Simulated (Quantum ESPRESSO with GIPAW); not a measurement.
## NH4Br: NMR parameters from first principles

Aim: the magnetic shielding of every site in NH4Br.

Method: DFT, PBEsol, plane-wave PAW (pslibrary 1.0.0 recipes), scalar-relativistic, GIPAW; a patched development version of the program, in Quantum ESPRESSO with GIPAW 8.0dev (patched build).

## 1. Set-up

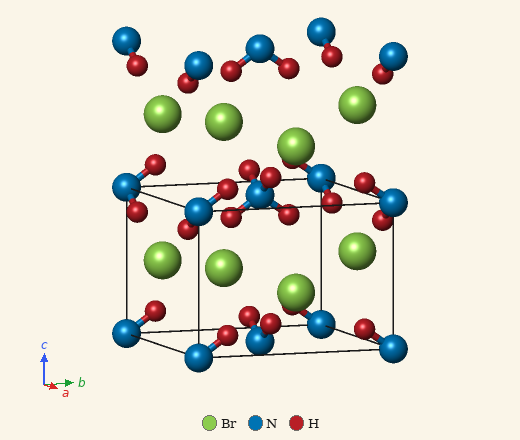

Start, viewed slightly off an axis; bromine green, nitrogen blue, hydrogen red. 1×1×2 cells are drawn. Some periodic images of atoms are drawn too.

The cell is an entry of the Crystallography Open Database; it need not be the form that is stable at ambient conditions.

This structure had its atoms relaxed beforehand (DFT, PBEsol, plane-wave PAW (pslibrary 1.0.0 recipes), Quantum ESPRESSO with GIPAW), starting from the database entry, since shieldings follow bond lengths closely.

## 2. Self-consistent run

The shielding is a linear response of the occupied states, which this run provides. It is converged far beyond what an energy needs, since the response uses the wavefunctions themselves. No empty states are asked for: the response is solved without them. The mesh has a spacing of 0.38 Å⁻¹ at most. The PAW files were made with ld1.x from the pslibrary 1.0.0 recipes, with GIPAW reconstruction switched on.

Contents of scf.in:

```
&control
  calculation = 'scf'
  prefix = 'x'
  outdir = './tmp/'
  pseudo_dir = './'
/
&system
  ibrav = 0
  nat = 12
  ntyp = 3
  ecutwfc = 65
  ecutrho = 390
  nbnd = 26
/
&electrons
  conv_thr = 1.0d-10
  mixing_beta = 0.7
  electron_maxstep = 100
/
ATOMIC_SPECIES
  Br 79.904 Br.pbesol-dn-kjpaw_psl.1.0.0-gipaw.UPF
  N 14.007 N.pbesol-n-kjpaw_psl.1.0.0-gipaw.UPF
  H 1.008 H.pbesol-kjpaw_psl.1.0.0-gipaw.UPF
CELL_PARAMETERS angstrom
  5.82600000 0.00000000 0.00000000
  0.00000000 5.82600000 0.00000000
  0.00000000 0.00000000 4.13600000
ATOMIC_POSITIONS crystal
  Br 0.50000000 0.00000000 0.58390335
  Br 0.00000000 0.50000000 0.41609665
  N 0.50000000 0.50000000 0.00000000
  N 0.00000000 0.00000000 0.00000000
  H 0.14823023 0.00000000 0.85550288
  H 0.50000000 0.64823023 0.85550288
  H 0.85176977 -0.00000000 0.85550288
  H 0.50000000 0.35176977 0.85550288
  H 0.64823023 0.50000000 0.14449712
  H -0.00000000 0.85176977 0.14449712
  H 0.35176977 0.50000000 0.14449712
  H 0.00000000 0.14823023 0.14449712
K_POINTS automatic
  3 3 4 0 0 0
```

Started as:

```
$ mpirun -np 4 pw.x -nk 4 -in scf.in > scf.out
```

The log of the run:

```text
[...]
as large as its charge; the limit is 4.5
     Functions over the limit replaced by smooth ones with the moment of the charge, as mend_augmentation asks: 1
[...]
as large as its charge; the limit is 4.5
     Functions over the limit replaced by smooth ones with the moment of the charge, as mend_augmentation asks: 2
     This moves results (see INPUT_PW). Waves and levels in the save fit builds from 8.0dev_s219 on
     using ibrav=0 with symmetry is DISCOURAGED, use correct ibrav instead

     bravais-lattice index     =            0
     lattice parameter (alat)  =      11.0095  a.u.
     unit-cell volume          =     947.3666 (a.u.)^3
     number of atoms/cell      =           12
     number of atomic types    =            3
     number of electrons       =        52.00
     number of Kohn-Sham states=           26
     kinetic-energy cutoff     =      65.0000  Ry
     charge density cutoff     =     390.0000  Ry
     scf convergence threshold =      1.0E-10
     mixing beta               =       0.7000
     number of iterations used =            8  plain     mixing
     Exchange-correlation= SLA-PW-PSX-PSC
                           (   1   4  10   8   0   0   0)
[...]
Br               17.00    79.90400     Br( 1.00)
     N                 5.00    14.00700     N ( 1.00)
     H                 1.00     1.00800     H ( 1.00)

     16 Sym. Ops., with inversion, found ( 8 have fractional translation)
[...]
number of k points=     9
[...]
Dense  grid:   123241 G-vectors     FFT dimensions: (  72,  72,  50)

     Smooth grid:    67045 G-vectors     FFT dimensions: (  60,  60,  45)

     Check: negative core charge=   -0.000002

     Initial potential from superposition of free atoms

     starting charge      51.9999, renormalised to      52.0000
     Starting wfcs are   34 randomized atomic wfcs

     Self-consistent Calculation

     iteration #  1     ecut=    65.00 Ry     beta= 0.70
     Davidson diagonalization with overlap
     ethr =  1.00E-02,  avg # of iterations =  2.0

     total energy              =    -960.00131798 Ry
     estimated scf accuracy    <       0.82710510 Ry

     iteration #  2     ecut=    65.00 Ry     beta= 0.70
     Davidson diagonalization with overlap
     ethr =  1.59E-03,  avg # of iterations =  3.0

     total energy              =    -960.21824808 Ry
     estimated scf accuracy    <       0.41829054 Ry

     iteration #  3     ecut=    65.00 Ry     beta= 0.70
     Davidson diagonalization with overlap
     ethr =  8.04E-04,  avg # of iterations =  2.0

     total energy              =    -960.29848667 Ry
     estimated scf accuracy    <       0.00953169 Ry

[...]
total energy              =    -960.30077571 Ry
[...]
iteration # 10     ecut=    65.00 Ry     beta= 0.70
     Davidson diagonalization with overlap
     ethr =  8.98E-11,  avg # of iterations =  2.0

     total energy              =    -960.30077572 Ry
     estimated scf accuracy    <          2.5E-10 Ry

     iteration # 11     ecut=    65.00 Ry     beta= 0.70
     Davidson diagonalization with overlap
     ethr =  4.84E-13,  avg # of iterations =  4.0

     End of self-consistent calculation
     [one-electron energies left out]

!    total energy              =    -960.30077572 Ry
     total all-electron energy =    -10646.964836 Ry
     estimated scf accuracy    <          2.3E-11 Ry

     The total energy is the sum of the following terms:
     one-electron contribution =    -607.57301169 Ry
     hartree contribution      =     296.12333279 Ry
     xc contribution           =     -77.24156502 Ry
     ewald contribution        =    -275.15920799 Ry
     one-center paw contrib.   =    -296.45032381 Ry

     convergence has been achieved in  11 iterations
[...]
JOB DONE.
```

Wall time 30 s (4 MPI ranks of Arm Neoverse V1, shared host); peak memory 0.95 GiB; 2 min of CPU time.

It converged in 11 cycles to an estimated accuracy of 2e-11 Ry, on 9 irreducible k-points.

## 3. Magnetic response

A uniform field breaks periodicity, so gipaw.x applies it as a wave of small q and takes the limit. It solves for the first-order states, builds the induced current and gets the field at each nucleus by Biot–Savart; the PAW spheres add what the smooth waves miss near the nuclei. pawproj makes the reconstruction use the PAW data sets' own projectors.

Contents of nmr.in:

```
&inputgipaw
  job = 'nmr'
  prefix = 'x'
  tmp_dir = './tmp/'
  restart_mode = 'from_scratch'
  verbosity = 'low'
  q_gipaw = 0.01
  spline_ps = .true.
  conv_threshold = 1.0d-11
  use_nmr_macroscopic_shape = .false.
  pawproj(1) = .true.
  pawproj(2) = .true.
  pawproj(3) = .true.
/
```

Started as:

```
$ mpirun -np 4 gipaw.x -in nmr.in > nmr.out
```

The log of the run:

```text
[banner, memory and clock lines left out]
[a note of our patched build left out]

     Parallelizing q-star over 1 images

     IMPORTANT: XC functional enforced from input :
     Exchange-correlation= PBESOL
                           (   1   4  10   8   0   0   0)
     Any further DFT definition will be discarded
     Please, verify this is what you really want

     In Br.pbesol-dn-kjpaw_psl.1.0.0-gipaw.UPF the largest augmentation function (projectors 1 and 2, L = 0) is 11.3 times
     as large as its charge; the limit is 4.5
     Functions over the limit replaced by smooth ones with the moment of the charge, as in the saved run: 1

     In N.pbesol-n-kjpaw_psl.1.0.0-gipaw.UPF the largest augmentation function (projectors 1 and 4, L = 1) is 9.4 times
     as large as its charge; the limit is 4.5
     Functions over the limit replaced by smooth ones with the moment of the charge, as in the saved run: 2

     Check: negative core charge=   -0.000002
[...]
projs nearly linearly dependent: l=0  n1,n2= 1, 2  s=  0.99970544
[...]
alpha_pv=    116.9234 eV

     spline_ps is .false., expect some extrapolation errors

     q-space interpolation up to    78.00 Rydberg

     GIPAW job: nmr
     NMR macroscopic correction: no
[...]
Computing the magnetic susceptibility     isolve=0    ethr=  0.1000E-10
     Starting from scratch
     k-point #    1 of     9      pool #  1    cpu time:       1.5
[...]
End of magnetic susceptibility calculation

     f-sum rule (1st term):
           -36.3353          0.0000          0.0000
             0.0000        -36.3353          0.0000
             0.0000          0.0000        -36.3675

     f-sum rule (2nd term):
            -0.3031          0.0000          0.0000
             0.0000         -0.3031          0.0000
             0.0000          0.0000         -0.3070

     f-sum rule (should be   -36.6264):
           -36.6383          0.0000          0.0000
             0.0000        -36.6383          0.0000
             0.0000          0.0000        -36.6745

[... susceptibilities left out ...]
     Contributions to the NMR chemical shifts: -------------------------------

     Macroscopic shape contribution in ppm:                    0.00
             0.0000          0.0000          0.0000
             0.0000          0.0000          0.0000
             0.0000          0.0000          0.0000

     Core contribution in ppm:

     Atom  1  Br  pos: (  0.500000  0.000000  0.414525)  core sigma:        2720.15
     Atom  2  Br  pos: (  0.000000  0.500000  0.295396)  core sigma:        2720.15
     Atom  3  N   pos: (  0.500000  0.500000  0.000000)  core sigma:         235.22
     Atom  4  N   pos: (  0.000000  0.000000  0.000000)  core sigma:         235.22
     Atom  5  H   pos: (  0.148230  0.000000  0.607339)  core sigma:           0.00
     Atom  6  H   pos: (  0.500000  0.648230  0.607339)  core sigma:           0.00
     Atom  7  H   pos: (  0.851770  0.000000  0.607339)  core sigma:           0.00
     Atom  8  H   pos: (  0.500000  0.351770  0.607339)  core sigma:           0.00
     Atom  9  H   pos: (  0.648230  0.500000  0.102582)  core sigma:           0.00
     Atom 10  H   pos: (  0.000000  0.851770  0.102582)  core sigma:           0.00
     Atom 11  H   pos: (  0.351770  0.500000  0.102582)  core sigma:           0.00
     Atom 12  H   pos: (  0.000000  0.148230  0.102582)  core sigma:           0.00

     Bare contribution in ppm:

     Atom  1  Br  pos: (  0.500000  0.000000  0.414525)  bare sigma:          98.12
[...]
Atom  2  Br  pos: (  0.000000  0.500000  0.295396)  bare sigma:          98.12
[...]
Atom  3  N   pos: (  0.500000  0.500000  0.000000)  bare sigma:          28.40
[...]
Atom  4  N   pos: (  0.000000  0.000000  0.000000)  bare sigma:          28.40
[...]
Atom  5  H   pos: (  0.148230  0.000000  0.607339)  bare sigma:          12.84
[...]
Atom  6  H   pos: (  0.500000  0.648230  0.607339)  bare sigma:          12.84
[...]
Atom  7  H   pos: (  0.851770  0.000000  0.607339)  bare sigma:          12.84
[...]
Atom  8  H   pos: (  0.500000  0.351770  0.607339)  bare sigma:          12.84
[...]
Atom  9  H   pos: (  0.648230  0.500000  0.102582)  bare sigma:          12.84
[...]
Atom 10  H   pos: (  0.000000  0.851770  0.102582)  bare sigma:          12.84
[...]
Atom 11  H   pos: (  0.351770  0.500000  0.102582)  bare sigma:          12.84
[...]
Atom 12  H   pos: (  0.000000  0.148230  0.102582)  bare sigma:          12.84
[...]
Diamagnetic contribution in ppm:

     Atom  1  Br  pos: (  0.500000  0.000000  0.414525)  dia sigma:         340.72
[...]
Atom  2  Br  pos: (  0.000000  0.500000  0.295396)  dia sigma:         340.72
[...]
Atom  3  N   pos: (  0.500000  0.500000  0.000000)  dia sigma:           7.41
[...]
Atom  4  N   pos: (  0.000000  0.000000  0.000000)  dia sigma:           7.41
[...]
Atom 11  H   pos: (  0.351770  0.500000  0.102582)  dia sigma:           0.97
[...]
Atom 12  H   pos: (  0.000000  0.148230  0.102582)  dia sigma:           0.97
[...]
Paramagnetic contribution in ppm:

     Atom  1  Br  pos: (  0.500000  0.000000  0.414525)  para sigma:        -198.72
[...]
Atom  2  Br  pos: (  0.000000  0.500000  0.295396)  para sigma:        -198.72
[...]
Atom  3  N   pos: (  0.500000  0.500000  0.000000)  para sigma:         -50.48
[...]
Atom  4  N   pos: (  0.000000  0.000000  0.000000)  para sigma:         -50.48
[...]
Atom  5  H   pos: (  0.148230  0.000000  0.607339)  para sigma:           0.00
[...]
Atom  6  H   pos: (  0.500000  0.648230  0.607339)  para sigma:           0.00
[...]
Atom  7  H   pos: (  0.851770  0.000000  0.607339)  para sigma:           0.00
[...]
Atom  8  H   pos: (  0.500000  0.351770  0.607339)  para sigma:           0.00
[...]
Atom  9  H   pos: (  0.648230  0.500000  0.102582)  para sigma:           0.00
[...]
Atom 10  H   pos: (  0.000000  0.851770  0.102582)  para sigma:           0.00
[...]
Atom 11  H   pos: (  0.351770  0.500000  0.102582)  para sigma:           0.00
[...]
Atom 12  H   pos: (  0.000000  0.148230  0.102582)  para sigma:           0.00
[...]
Paramagnetic US occ-occ contribution in ppm:

     Atom  1  Br  pos: (  0.500000  0.000000  0.414525)  para_oo sigma:          -1.95
[...]
Atom  2  Br  pos: (  0.000000  0.500000  0.295396)  para_oo sigma:          -1.95
[...]
Atom  3  N   pos: (  0.500000  0.500000  0.000000)  para_oo sigma:          -0.15
[...]
Atom  4  N   pos: (  0.000000  0.000000  0.000000)  para_oo sigma:          -0.15
[...]
Atom  5  H   pos: (  0.148230  0.000000  0.607339)  para_oo sigma:           0.00
[...]
Atom  6  H   pos: (  0.500000  0.648230  0.607339)  para_oo sigma:           0.00
[...]
Atom  7  H   pos: (  0.851770  0.000000  0.607339)  para_oo sigma:           0.00
[...]
Atom  8  H   pos: (  0.500000  0.351770  0.607339)  para_oo sigma:           0.00
[...]
Atom  9  H   pos: (  0.648230  0.500000  0.102582)  para_oo sigma:           0.00
[...]
Atom 10  H   pos: (  0.000000  0.851770  0.102582)  para_oo sigma:           0.00
[...]
Atom 11  H   pos: (  0.351770  0.500000  0.102582)  para_oo sigma:           0.00
[...]
Atom 12  H   pos: (  0.000000  0.148230  0.102582)  para_oo sigma:           0.00
[...]
Paramagnetic US L_R Q_R contribution in ppm:

     Atom  1  Br  pos: (  0.500000  0.000000  0.414525)  para_lq sigma:        -541.49
[...]
Atom  2  Br  pos: (  0.000000  0.500000  0.295396)  para_lq sigma:        -541.49
[...]
Atom  3  N   pos: (  0.500000  0.500000  0.000000)  para_lq sigma:         -47.09
[...]
Atom  4  N   pos: (  0.000000  0.000000  0.000000)  para_lq sigma:         -47.09
[...]
Atom  5  H   pos: (  0.148230  0.000000  0.607339)  para_lq sigma:           0.00
[...]
Atom  6  H   pos: (  0.500000  0.648230  0.607339)  para_lq sigma:           0.00
[...]
Atom  7  H   pos: (  0.851770  0.000000  0.607339)  para_lq sigma:           0.00
[...]
Atom  8  H   pos: (  0.500000  0.351770  0.607339)  para_lq sigma:           0.00
[...]
Atom  9  H   pos: (  0.648230  0.500000  0.102582)  para_lq sigma:           0.00
[...]
Atom 10  H   pos: (  0.000000  0.851770  0.102582)  para_lq sigma:           0.00
[...]
Atom 11  H   pos: (  0.351770  0.500000  0.102582)  para_lq sigma:           0.00
[...]
Atom 12  H   pos: (  0.000000  0.148230  0.102582)  para_lq sigma:           0.00
[...]
Total NMR chemical shifts in ppm: ---------------------------------------
     (adopting the Simpson convention for anisotropy and asymmetry)-----------

     Atom  1  Br  pos: (  0.500000  0.000000  0.414525)  Total sigma:        2416.82
          2432.0610          0.0000          0.0000
             0.0000       2432.0610         -0.0000
             0.0000         -0.0000       2386.3327

     Br      1    anisotropy:    -45.73    eta:    0.0000
[...]
Atom  2  Br  pos: (  0.000000  0.500000  0.295396)  Total sigma:        2416.82
[... its tensor is left out ...]
     Atom  3  N   pos: (  0.500000  0.500000  0.000000)  Total sigma:         173.32
           174.6215          0.0000          0.0000
             0.0000        174.6215         -0.0000
             0.0000         -0.0000        170.7159

     N       3    anisotropy:     -3.91    eta:    0.0000
[...]
Atom  4  N   pos: (  0.000000  0.000000  0.000000)  Total sigma:         173.32
[... its tensor is left out ...]
     Atom  5  H   pos: (  0.148230  0.000000  0.607339)  Total sigma:          13.81
            23.5022          0.0000        -11.1394
            -0.0000          5.5845         -0.0000
           -11.3332          0.0000         12.3536

     H       5    anisotropy:     24.99    eta:    0.0120
[...]
Atom  6  H   pos: (  0.500000  0.648230  0.607339)  Total sigma:          13.81
[... its tensor is left out ...]
     Atom  7  H   pos: (  0.851770  0.000000  0.607339)  Total sigma:          13.81
[... its tensor is left out ...]
     Atom  8  H   pos: (  0.500000  0.351770  0.607339)  Total sigma:          13.81
[... its tensor is left out ...]
     Atom  9  H   pos: (  0.648230  0.500000  0.102582)  Total sigma:          13.81
[... its tensor is left out ...]
     Atom 10  H   pos: (  0.000000  0.851770  0.102582)  Total sigma:          13.81
[... its tensor is left out ...]
     Atom 11  H   pos: (  0.351770  0.500000  0.102582)  Total sigma:          13.81
[... its tensor is left out ...]
     Atom 12  H   pos: (  0.000000  0.148230  0.102582)  Total sigma:          13.81
[... its tensor is left out ...]
```

Wall time 4.4 min (4 MPI ranks); peak memory 0.58 GiB; 17 min of CPU time.

(Continued in part 2 of 2.)

[Banner, clock, file and message-heading lines were taken out of the pw.x and gipaw.x logs.]

[Logs are printed without paths, hosts, clocks, repeated set-up lines and the standing remarks that a program may print on its own settings, such as how far it seeks lower states.]

[Hosts, paths, dates, database ids (printed as entryN), source tags and the programs' standing remarks are cut or masked in the printed files.]

[Where no reference line passes its bar on scatter, no shift is given, so a measured shift of this compound may stand uncompared.]
